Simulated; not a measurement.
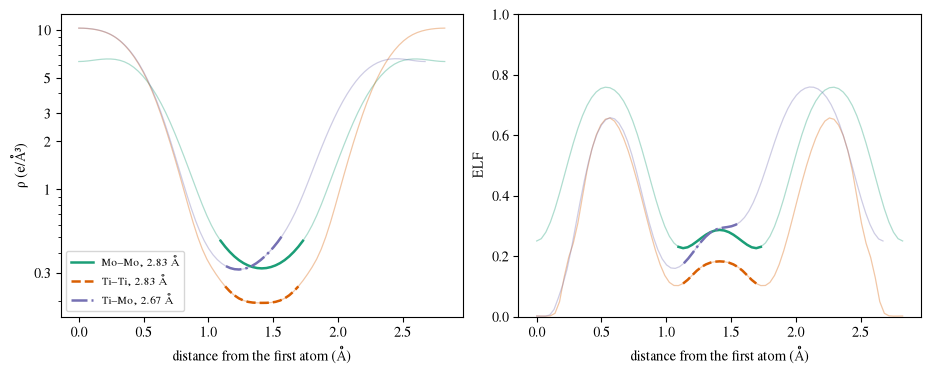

Figure 1: TiMo. Valence pseudo-density and ELF along straight lines between neighbouring atoms. Thin, pale parts lie inside the atomic spheres.

Space group Cmmm; a generated structure, not necessarily the stable one; computed without spin polarisation.

Theory: DFT PBE, scalar-relativistic, plane waves, PAW.

In a PAW calculation such maps are meaningful between the atoms, not at the nuclei.

The calculation's input:

```
crystal:
  lattice:
    - [1.588894413, -2.3358267966, 0.0]
    - [1.588894413, 2.3358267966, 0.0]
    - [0.0, 0.0, 4.2997934936]
  atoms:
    - { symbol: Ti, position: [0.5, 0.5, 0.5] }
    - { symbol: Mo, position: [0.0, 0.0, 0.0] }
basis:
  ecutwfc: 420
kpoints:
  mp_grid: { grid: [18, 18, 10] }
  band_path:
    path:
      - [[0.0, 0.0, 0.0], [-0.5, 0.5, 0.0], [-0.36567748, 0.63432252, 0.0]]
      - [[0.36567748, 0.36567748, 0.0], [0.0, 0.0, 0.0], [0.0, 0.0, 0.5], [0.36567748, 0.36567748, 0.5]]
      - [[-0.36567748, 0.63432252, 0.5], [-0.5, 0.5, 0.5], [-0.5, 0.5, 0.0]]
      - [[0.0, 0.0, 0.0], [0.0, 0.5, 0.0], [0.0, 0.5, 0.5], [0.0, 0.0, 0.5], [-0.5, 0.5, 0.5]]
    npoints: 14
hamiltonian:
  xc: pbe
scf:
  occupations: { method: gaussian, width: 0.1 }
  n_extra_bands: 6
output:
  forces: true
  stress: true
  eigenvalues: true
  populations: true
  dos: { projected: true, de: 0.02, nscf_kmesh: { grid: [22, 22, 12] } }
  bader: true
  write_density: true
  write_potential: true
  elf: true
  volumetric_format: npy
```

Run with:

```sh
dft run input.yaml --threads 1 --pin off --max-ram 2560MiB --backend cpu --events-out ev --progress --plain --runs-dir out
```

Below, planes, directions and counts refer to the conventional cell (a = 3.18 Å, b = 4.67 Å, c = 4.30 Å, α = 90.00°, β = 90.00°, γ = 90.00°).

**Compare the contacts.**

Mo–Mo (2.83 Å): ρ at the midpoint is about 0.32 e/Å³; the ELF is about 0.30 at the midpoint; no shared electron pair shows on this line.
Ti–Ti (2.83 Å): the density is about 0.19 e/Å³ at the midpoint; the ELF is about 0.20 at the midpoint; no localised pair shows between them.
Ti–Mo (2.67 Å): ρ is about 0.33 e/Å³ halfway; the ELF is about 0.30 at the midpoint; no localised pair shows between them.

Time and hardware: the PBE single point behind this (2 atoms in its input) needed 54 s of wall time on one thread of Arm Neoverse V1, with a peak memory of 0.61 GiB. The host was shared, and the program was a development build.
